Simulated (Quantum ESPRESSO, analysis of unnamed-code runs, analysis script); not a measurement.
**Li2O (Fm-3m):V_O, transition levels from a 81-atom cell (Quantum ESPRESSO)**

Aim: transition levels and formation energies of V_O in Li2O (Fm-3m), from a cell of 81 host atoms with 1 O taken out.

Program: Quantum ESPRESSO 7.5. Level of theory: Quantum ESPRESSO plane-wave DFT, PBEsol, GBRV 1.5 PBEsol potentials. Results are calculated unless marked as measured.

### 1. Starting point

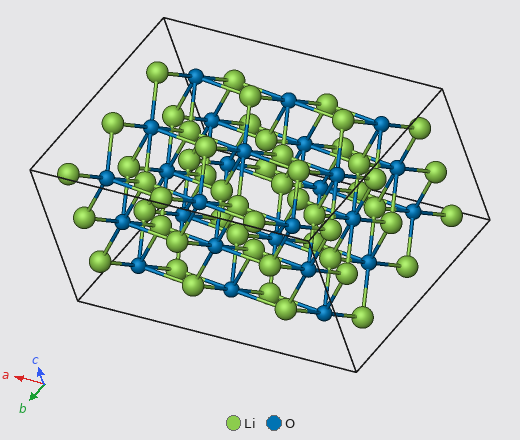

The cell as given, from a free direction (lithium green, oxygen blue).

The cell holds 80 atoms: 54 Li and 26 O. Its edges and angles: a = 9.685 Å, b = 9.685 Å, c = 9.685 Å, α = 60.0°, β = 60.0°, γ = 60.0°. It derives from Li2O (space group Fm-3m). Nearest the centre at fractional (0.667, 0.333, 0.667): Li31 at 1.98 Å, Li34 at 1.98 Å, Li58 at 1.98 Å, Li68 at 1.98 Å, Li71 at 1.98 Å, Li44 at 1.98 Å, Li40 at 1.98 Å, Li62 at 1.98 Å.

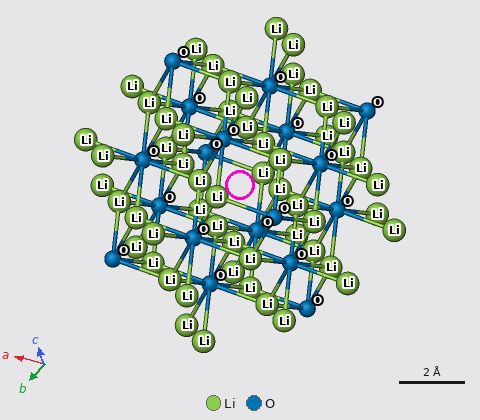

The atoms within 5 Å of the centre. A ring marks the centre wherever it is empty.

Coordinates:

```xyz
80
Lattice="0.0000 6.8485 6.8485 6.8485 0.0000 6.8485 6.8485 6.8485 0.0000" Properties=species:S:1:pos:R:3 pbc="T T T"
Li    3.4243    3.4243    3.4243
Li    1.1414    1.1414    1.1414
O     0.0000    0.0000    0.0000
Li    5.7071    5.7071    3.4243
Li    3.4243    3.4243    1.1414
O     2.2828    2.2828    0.0000
Li    7.9900    7.9900    3.4243
Li    5.7071    5.7071    1.1414
O     4.5657    4.5657    0.0000
Li    5.7071    3.4243    5.7071
Li    3.4243    1.1414    3.4243
O     2.2828    0.0000    2.2828
Li    7.9900    5.7071    5.7071
Li    5.7071    3.4243    3.4243
O     4.5657    2.2828    2.2828
Li   10.2728    7.9900    5.7071
Li    7.9900    5.7071    3.4243
O     6.8485    4.5657    2.2828
Li    7.9900    3.4243    7.9900
Li    5.7071    1.1414    5.7071
O     4.5657    0.0000    4.5657
Li   10.2728    5.7071    7.9900
Li    7.9900    3.4243    5.7071
O     6.8485    2.2828    4.5657
Li   12.5556    7.9900    7.9900
Li   10.2728    5.7071    5.7071
O     9.1314    4.5657    4.5657
Li    3.4243    5.7071    5.7071
Li    1.1414    3.4243    3.4243
O     0.0000    2.2828    2.2828
Li    5.7071    7.9900    5.7071
Li    3.4243    5.7071    3.4243
O     2.2828    4.5657    2.2828
Li    7.9900   10.2728    5.7071
Li    5.7071    7.9900    3.4243
O     4.5657    6.8485    2.2828
Li    5.7071    5.7071    7.9900
Li    3.4243    3.4243    5.7071
O     2.2828    2.2828    4.5657
Li    7.9900    7.9900    7.9900
Li    5.7071    5.7071    5.7071
O     4.5657    4.5657    4.5657
Li   10.2728   10.2728    7.9900
Li    7.9900    7.9900    5.7071
O     6.8485    6.8485    4.5657
Li    7.9900    5.7071   10.2728
Li    5.7071    3.4243    7.9900
O     4.5657    2.2828    6.8485
Li   10.2728    7.9900   10.2728
Li    7.9900    5.7071    7.9900
O     6.8485    4.5657    6.8485
Li   12.5556   10.2728   10.2728
Li   10.2728    7.9900    7.9900
O     9.1314    6.8485    6.8485
Li    3.4243    7.9900    7.9900
Li    1.1414    5.7071    5.7071
O     0.0000    4.5657    4.5657
Li    5.7071   10.2728    7.9900
Li    3.4243    7.9900    5.7071
O     2.2828    6.8485    4.5657
Li    7.9900   12.5556    7.9900
Li    5.7071   10.2728    5.7071
O     4.5657    9.1314    4.5657
Li    5.7071    7.9900   10.2728
Li    3.4243    5.7071    7.9900
O     2.2828    4.5657    6.8485
Li    7.9900   10.2728   10.2728
Li    5.7071    7.9900    7.9900
O     4.5657    6.8485    6.8485
Li   10.2728   12.5556   10.2728
Li    7.9900   10.2728    7.9900
Li    7.9900    7.9900   12.5556
Li    5.7071    5.7071   10.2728
O     4.5657    4.5657    9.1314
Li   10.2728   10.2728   12.5556
Li    7.9900    7.9900   10.2728
O     6.8485    6.8485    9.1314
Li   12.5556   12.5556   12.5556
Li   10.2728   10.2728   10.2728
O     9.1314    9.1314    9.1314
```

Known beforehand: the electronic dielectric constant, 2.94, and the static one, 7.43, from a response run on this crystal (DFPT, PBEsol, ph.x of Quantum ESPRESSO) at that run's own cell.

The relaxed host is scaled by −0.4 % along all axes; the dielectric constants are those of the unstrained host.

The cell's shortest repeat is 9.7 Å.

### 2. Quantum ESPRESSO: the charge states

Each charge needs its own total energy at its own relaxed structure. These runs start from structures relaxed at a lower cutoff in the same cell. A uniform background keeps charged cells neutral.

Method: Quantum ESPRESSO plane-wave DFT, PBEsol, GBRV 1.5 PBEsol potentials. One state in full; the table below says how the others differ.

The input, pw.in:

```
&CONTROL
  calculation = 'relax'
  prefix = 'pwscf'
  outdir = './tmp'
  pseudo_dir = './pseudo'
  tprnfor = .true.
  disk_io = 'low'
  nstep = 70
  forc_conv_thr = 0.00097
  etot_conv_thr = 0.0001
/
&SYSTEM
  ibrav = 0
  nat = 80
  ntyp = 2
  ecutwfc = 40
  ecutrho = 324
  nbnd = 162
  occupations = 'fixed'
  tot_charge = 2
  nosym = .true.
/
&ELECTRONS
  conv_thr = 8d-08
  electron_maxstep = 100
  mixing_beta = 0.5
/
&IONS
  ion_dynamics = 'bfgs'
/
ATOMIC_SPECIES
Li     6.9400 li_pbesol_v1.4.uspp.F.UPF
O     15.9990 o_pbesol_v1.2.uspp.F.UPF
CELL_PARAMETERS angstrom
   0.0000000000    6.8485318725    6.8485318725
   6.8485318725    0.0000000000    6.8485318725
   6.8485318725    6.8485318725    0.0000000000
ATOMIC_POSITIONS crystal
Li     0.2510571653    0.2488166028    0.2507941589
Li     0.0847495492    0.0797601357    0.0847182150
[... 28 atom lines left out ...]
Li     0.5704203793    0.2364977689    0.5699491203
[... 2 atom lines left out ...]
Li     0.5702153211    0.2376046865    0.9558035066
[... 5 atom lines left out ...]
Li     0.5706723553    0.6221529043    0.5702084236
[... 3 atom lines left out ...]
Li     0.3772209846    0.4295224334    0.7636872291
O      0.3358157766    0.3330182380    0.6667399392
[... 8 atom lines left out ...]
O      0.3357688313    0.6642692009    0.6667832246
[... 2 atom lines left out ...]
O      0.6670630307    0.0025973280   -0.0025122665
Li     0.9575462273    0.2364279971    0.5700918231
[... 3 atom lines left out ...]
Li     0.7638333599    0.0444595967    0.7625383782
[... 5 atom lines left out ...]
Li     0.7640221290    0.4296847769    0.3774707915
O      0.6670518179    0.3332519129    0.3356204928
[... 1 atom line left out ...]
Li     0.7640530752    0.4305174681    0.7637039519
[... 8 atom lines left out ...]
O      0.6671750154    0.6645598818    0.6668364731
K_POINTS crystal
1
0.25 0.25 0.25 1.0
```

The input, pp_potential.in:

```
&INPUTPP
  prefix = 'pwscf'
  outdir = './tmp'
  filplot = 'potential.dat'
  plot_num = 11
/
&PLOT
  nfile = 1
  filepp(1) = 'potential.dat'
  iflag = 3
  output_format = 6
  fileout = 'potential.cube'
/
```

Command:

```sh
> OMP_NUM_THREADS=1 mpirun -n 4 pw.x -in pw.in > pw.out
> OMP_NUM_THREADS=1 mpirun -n 4 pp.x -in pp_potential.in > pp_potential.out
```

What it wrote:

```text
[shortened: banners, details of potentials and solvers, and blank lines are left out]
     one sub-group per band group will be used
     scalapack distributed-memory algorithm (size of sub-group:  2*  2 procs)
     bravais-lattice index     =            0
     lattice parameter (alat)  =      18.3025  a.u.
     unit-cell volume          =    4335.2989 (a.u.)^3
     number of atoms/cell      =           80
     number of atomic types    =            2
     number of electrons       =       316.00
     number of Kohn-Sham states=          162
     kinetic-energy cutoff     =      40.0000  Ry
     charge density cutoff     =     324.0000  Ry
     scf convergence threshold =      8.0E-08
     mixing beta               =       0.5000
     number of iterations used =            8  plain     mixing
     energy convergence thresh.=      1.0E-04
     force convergence thresh. =      9.7E-04
     Exchange-correlation= SLA  PW   PSX  PSC
                           (   1   4  10   8   0   0   0)
     nstep                     =           70
     crystal axes: (cart. coord. in units of alat)
               a(1) = (   0.000000   0.707107   0.707107 )
               a(2) = (   0.707107   0.000000   0.707107 )
               a(3) = (   0.707107   0.707107   0.000000 )
     PseudoPot. # 1 for Li read from file:
     li_pbesol_v1.4.uspp.F.UPF
     Pseudo is Ultrasoft, Zval =  3.0
     PseudoPot. # 2 for O  read from file:
     o_pbesol_v1.2.uspp.F.UPF
     Pseudo is Ultrasoft + core correction, Zval =  6.0
[...]
atomic species   valence    mass     pseudopotential
     Li                3.00     6.94000     Li( 1.00)
     O                 6.00    15.99900     O ( 1.00)
     No symmetry found
     site n.     atom                  positions (alat units)
         1        Li     tau(   1) = (   0.3532782   0.3548625   0.3534641  )
[...]
number of k points=     1
                       cart. coord. in units 2pi/alat
        k(    1) = (   0.1767767   0.1767767   0.1767767), wk =   2.0000000
     Dense  grid:   426751 G-vectors     FFT dimensions: ( 108, 108, 108)
     Smooth grid:   148309 G-vectors     FFT dimensions: (  75,  75,  75)
     starting charge     293.6563, renormalised to     316.0000
     Self-consistent Calculation
     iteration #  1     ecut=    40.00 Ry     beta= 0.50
     total energy              =   -1621.54650401 Ry
     estimated scf accuracy    <       2.50276760 Ry
     iteration #  2     ecut=    40.00 Ry     beta= 0.50
[...]
total energy              =   -1621.47758858 Ry
     estimated scf accuracy    <       0.00000136 Ry
     iteration # 11     ecut=    40.00 Ry     beta= 0.50
[...]
k = 0.1768 0.1768 0.1768 ( 18567 PWs)   bands (ev):
   -39.5608 -39.5423 -39.5368 -39.5319 -39.5206 -39.5146 -39.5107 -39.4948
[...]
highest occupied, lowest unoccupied level (ev):     2.7913    5.4526
!    total energy              =   -1621.47758883 Ry
     estimated scf accuracy    <       0.00000003 Ry
[...]
convergence has been achieved in  11 iterations
     Forces acting on atoms (cartesian axes, Ry/au):
     atom    1 type  1   force =     0.00014619   -0.00042993    0.00007277
[...]
Total force =     0.004905     Total SCF correction =     0.000192
[...]
bfgs converged in   1 scf cycles and   0 bfgs steps
[...]
End of BFGS Geometry Optimization
     Final energy             =   -1621.4775888259 Ry
[...]
ATOMIC_POSITIONS (crystal)
Li               0.2510571653        0.2488166028        0.2507941589
[...]
JOB DONE.
```

It took 67 s on 4 MPI ranks of Arm Neoverse V2, shared host; peak memory 1.2 GiB.

The runs, on 4 MPI ranks of Arm Neoverse V2, shared host:

| charge | moment held (μB) | k-points | occupations | outcome | force calls | largest force component (eV/Å) | time |
| --- | --- | --- | --- | --- | --- | --- | --- |
| +2 | no spin | one point at (¼, ¼, ¼) | fixed | converged | 1 | 0.022 | 67 s |
| 0 | no spin | one point at (¼, ¼, ¼) | fixed | converged | 2 | 0.022 | 90 s |
| +1 | 1 | one point at (¼, ¼, ¼) | fixed | converged | 2 | 0.023 | 3.3 min |

### 3. Corrections and levels

A charged cell interacts with its periodic copies and the background. The energy of a point charge, screened by the host's static dielectric constant, removes the leading part. The potential at far atoms (Gaussian weight of 0.7 Å), less the host's and less the model's, gives a shift, which enters times the charge.

The host is the defect-free supercell at the same k-points; band edges come from the unit cell, dense mesh. Chemical potentials: Li (bcc) and O (O2 molecule), in the same program.

Quantum ESPRESSO, by state, in eV:

```
charge  moment (μB)  energy over the host, electrons at the valence top  point-charge term  shift at far sites  its spread  correction
    +2            0                                             438.457              1.298              -0.207       0.074       0.884
     0            0                                             443.087              0.000              -0.143       0.023       0.000
    +1            1                                             440.387              0.325              -0.154       0.041       0.170
```

Potentials at atomic sites for charge +2, some of the atoms:

```csv
atom,"distance from the model charge, at the starting site (Å)",potential less the host's (eV),point-charge model (eV)
Li40,2.284,-0.424,-0.467
Li31,2.292,-0.433,-0.461
O54,3.205,-0.158,-0.045
O80,3.211,-0.164,-0.044
Li41,3.833,-0.097,0.105
Li37,3.835,-0.095,0.105
Li59,3.837,-0.098,0.105
Li7,3.840,-0.097,0.106
Li61,3.842,-0.099,0.106
O30,4.581,-0.148,0.220
Li17,4.971,0.035,0.181
Li79,4.975,0.038,0.181
Li1,4.977,0.043,0.181
O36,5.589,0.008,0.219
Li32,5.927,0.091,0.227
Li19,5.937,-0.053,0.268
```

Levels between the charges obtained, the lowest state of each, in eV from the valence top:

```csv
level,corrected,uncorrected
(+2/+1),1.216,1.930
(+1/0),2.530,2.700
```

Limit set by the element alone; other compounds of these elements are not counted. Chemical potentials from the elements' reference states: Li 0.00 eV, O -5.64 eV. Formation energies (Li-rich), with the Fermi level at the valence top and at the conduction bottom (gap 4.91 eV):

```csv
charge,at valence top (eV),at conduction bottom (eV),correction included (eV)
+2,-2.75,7.07,0.88
+1,-1.53,3.38,0.17
0,1.00,1.00,0.00
```

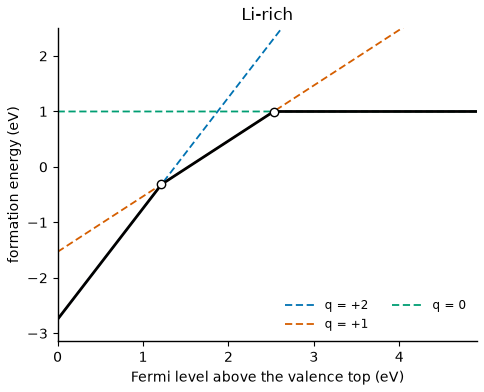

Formation energy against Fermi level; the thick line follows the lowest charge state and circles mark the transition levels.

Limit set by the element alone; other compounds of these elements are not counted. Chemical potentials from the elements' reference states: O 0.00 eV, Li -2.82 eV. Formation energy by charge state (O-rich; gap 4.91 eV):

| charge | at valence top (eV) | at conduction bottom (eV) | correction included (eV) |
| --- | --- | --- | --- |
| +2 | 2.89 | 12.71 | 0.88 |
| +1 | 4.11 | 9.02 | 0.17 |
| 0 | 6.64 | 6.64 | 0.00 |

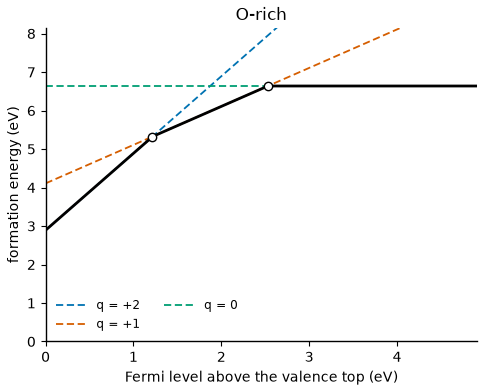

Formation energy against Fermi level; the thick line follows the lowest charge state and circles mark the transition levels.

### 4. Results

| Property | Result |
| --- | --- |
| gap of the host | 4.91 eV |
| level (plus 2/plus 1) | 1.22 eV above the valence top |
| level (plus 1/0) | 2.53 eV above the valence top |
| formation energy at charge plus 2, Fermi level at the valence top, the exchanged atoms from their elements | 2.89 eV |
| formation energy at charge plus 1, Fermi level at the valence top, the exchanged atoms from their elements | 4.11 eV |
| formation energy at charge 0, Fermi level at the valence top, the exchanged atoms from their elements | 6.64 eV |

In words: With Quantum ESPRESSO, V_O has (+2/+1) at 1.22 and (+1/0) at 2.53 eV above the valence top, in a gap of 4.91 eV (charges 0 to +2 were run). The largest correction, 0.884 eV at charge +2, is 1.298 eV from the point charge and -0.414 eV from the shift. The cell is strained by -0.35 % along each axis, and the dielectric constants are those of the unstrained crystal. The potential shift scatters over the far sites; times the charge that is up to 0.15 eV, a measure of how far the corrections hold. Under Li-rich conditions the lowest formation energy of the charges run is negative for Fermi levels from 0.00 to 1.53 eV. The elemental reference is the O2 molecule, taken at 0 K, with no correction of the binding and no zero-point energy. Limits: one k-point off the zone centre stands for the whole zone; PBEsol makes the gap too small and tends to spread out bound carriers.

[Logs are printed without paths, hosts, clocks, repeated set-up lines and the standing remarks that a program may print on its own settings, such as how far it seeks lower states.]

[Hosts, paths, dates, database ids (printed as entryN), source tags and the programs' standing remarks are cut or masked in the printed files.]

[Where a table of states has a column of steps, it counts the stored structures, which are thinned; the runs took as many ionic steps or more.]

[For some hosts the program warned that the k-mesh of the response run may be too coarse for force constants and the static dielectric constant; such warnings are not shown here.]
